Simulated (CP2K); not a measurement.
# A series of single points on LaP

System: LaP (Fm-3m, 2 atoms in the cell).
Method: Kohn-Sham DFT of a periodic cell, LDA, GTH-PADE with UZH-TZVP basis, no spin polarisation (CP2K 2026.2).

The 6 runs differ only in the geometry, by an even scaling of the cell at fixed fractional positions. The structure derives from an entry of the Crystallography Open Database.

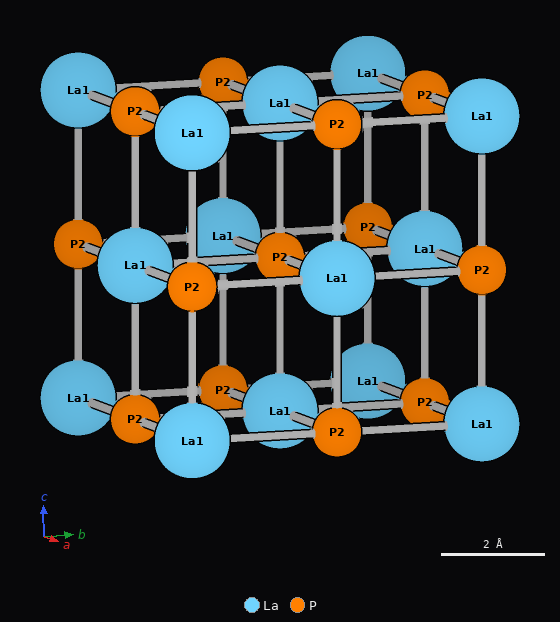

Figure 1. The structure of run 4 (ball-and-stick view of the cell 4 times as large as that of the calculation, set on its symmetry axes, seen slightly off an axis; atoms are numbered from 1 in the order of the input).

## Input of run 4
```
&GLOBAL
  PROJECT lap_eos
  RUN_TYPE ENERGY_FORCE
  PRINT_LEVEL LOW
&END GLOBAL
&FORCE_EVAL
  METHOD QS
  STRESS_TENSOR ANALYTICAL
  &DFT
    BASIS_SET_FILE_NAME BASIS_MOLOPT_UCL
    BASIS_SET_FILE_NAME BASIS_MOLOPT_UZH
    POTENTIAL_FILE_NAME GTH_POTENTIALS
    WFN_RESTART_FILE_NAME previous-RESTART.kp
    &MGRID
      CUTOFF 450
      REL_CUTOFF 60
      NGRIDS 4
    &END MGRID
    &QS
      METHOD GPW
      EPS_DEFAULT 1.0E-9
    &END QS
    &KPOINTS
      SCHEME MONKHORST-PACK 8 8 8
      GAMMA_CENTERED T
      SYMMETRY T
      SYMMETRY_BACKEND SPGLIB
    &END KPOINTS
    &SCF
      SCF_GUESS RESTART
      EPS_SCF 1.0E-6
      MAX_SCF 100
      ADDED_MOS 15
      CHOLESKY OFF
      EPS_EIGVAL 1.0E-7
      &DIAGONALIZATION ON
        ALGORITHM STANDARD
      &END DIAGONALIZATION
      &MIXING ON
        METHOD BROYDEN_MIXING
        ALPHA 0.4
        BETA 1.5
        NBUFFER 8
      &END MIXING
      &SMEAR ON
        METHOD FERMI_DIRAC
        ELECTRONIC_TEMPERATURE 300.56
      &END SMEAR
    &END SCF
    &XC
      &XC_FUNCTIONAL
        &LDA_X
        &END LDA_X
        &LDA_C_PW
        &END LDA_C_PW
      &END XC_FUNCTIONAL
    &END XC
    &PRINT
      &KPOINTS ON
      &END KPOINTS
      &MULLIKEN ON
      &END MULLIKEN
      &MO ON
        ENERGIES T
        OCCUPATION_NUMBERS T
        &EACH
          QS_SCF 0
        &END EACH
        ADD_LAST NUMERIC
      &END MO
    &END PRINT
  &END DFT
  &SUBSYS
    &CELL
      ABC 4.2885332077 4.2885332078 4.2885332078
      ALPHA_BETA_GAMMA 60.0000000010 60.0000000001 59.9999999998
      PERIODIC XYZ
    &END CELL
    &COORD
      La  0.0000000000 0.0000000000 0.0000000000
      P   4.2885332077 2.4759858019 1.7507863507
    &END COORD
    &KIND La
      BASIS_SET TZVP-MOLOPT-SR-GTH-q11
      POTENTIAL GTH-PADE-q11
    &END KIND
    &KIND P
      BASIS_SET TZVP-MOLOPT-PBE-GTH-q5
      POTENTIAL GTH-PADE-q5
    &END KIND
    &PRINT
      &ATOMIC_COORDINATES ON
      &END ATOMIC_COORDINATES
      &CELL ON
      &END CELL
    &END PRINT
  &END SUBSYS
  &PRINT
    &FORCES ON
    &END FORCES
    &STRESS_TENSOR ON
    &END STRESS_TENSOR
  &END PRINT
&END FORCE_EVAL
```

Command:
```bash
OMP_NUM_THREADS=1 cp2k.psmp -i lap_eos.inp -o lap_eos.out
```

Lattice vectors (Å) and fractional positions of run 4:
```
   4.288533    0.000000    0.000000
   2.144267    3.713979    0.000000
   2.144267    1.237993    3.501573
La  0.000000  0.000000  0.000000
P   0.500000  0.500000  0.500000
```

Run 3 has the same physical settings and fractional positions; its lattice vectors (Å) are:
```
   4.231725    0.000000    0.000000
   2.115862    3.664781    0.000000
   2.115862    1.221594    3.455189
```

## Results, with one run withheld

| run | volume per atom (Å³) | free energy per atom, from the lowest run given (meV) | pressure (GPa) |
| --- | --- | --- | --- |
| 1 | 25.699 | 3.31 | 1.90 |
| 2 | 26.245 | 0.00 | 0.07 |
| 3 | 26.792 | ? | ? |
| 4 | 27.886 | 23.27 | −4.38 |
| 5 | 28.432 | 40.27 | −5.57 |
| 6 | 28.979 | 61.15 | −6.65 |

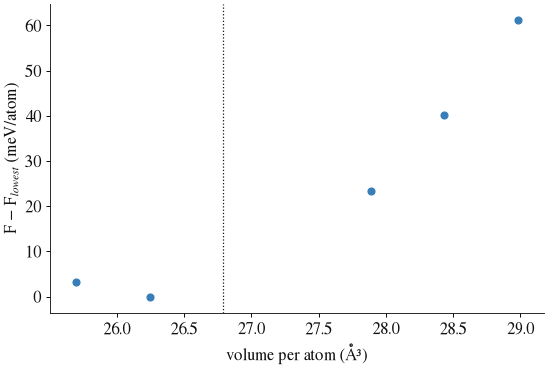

Figure 2. Free energy per atom of the runs given; the dotted line marks run 3.

What should run 3 give?

A cubic polynomial in V^(−2/3) (the Birch–Murnaghan form), fitted to the 5 runs given, misses them by under 0.01 meV per atom. With x = V^(−2/3) − 0.11003 Å⁻², it reads F = 11.717 − 7469.3 x + 1.1869e+06 x² + 9.0657e+05 x³ (meV per atom). At run 3 it gives 2.61 meV per atom, and the run itself gives 2.61. The slope of the fit gives a pressure −dF/dV of −1.57 GPa there, and the run prints −1.58 GPa. The fit has its minimum at 26.268 Å³ per atom, where V d²F/dV² gives 83 GPa: the bulk modulus at this level, since symmetry fixes the shape and the positions.

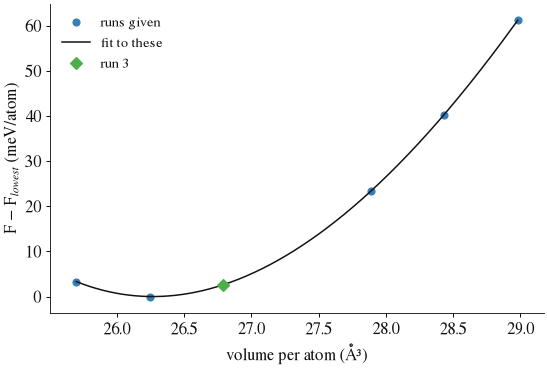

Figure 3. The fit and the withheld run.

## Some lines of the output (run 3)
```
[...]
                        Smear method:                                FERMI_DIRAC
  Step     Update method      Time    Convergence         Total energy    Change
  Fermi energy:                                                 0.26706187640729
  Total energy:                                               -38.48378202295627
  Total energy (extrapolated to T->0):                        -38.48375848668899
 MO| E(Fermi):            0.267062 a.u.          7.267123 eV
 MO| Band gap:            0.168277 a.u.          4.579038 eV
 MO| Band gap:            0.112314 a.u.          3.056222 eV
 MO| Band gap:            0.088538 a.u.          2.409249 eV
 MO| Band gap:            0.146036 a.u.          3.973834 eV
 MO| Band gap:            0.167511 a.u.          4.558207 eV
 MO| Band gap:            0.107745 a.u.          2.931881 eV
 MO| Band gap:            0.142818 a.u.          3.886278 eV
 MO| Band gap:            0.116471 a.u.          3.169340 eV
```

Run times: 6 timed runs behind this (LDA single point; inputs of 2 atoms) needed 66 to 89 s of wall time each (median 83 s), on one thread of Arm Neoverse V2. The hosts were shared with other jobs.
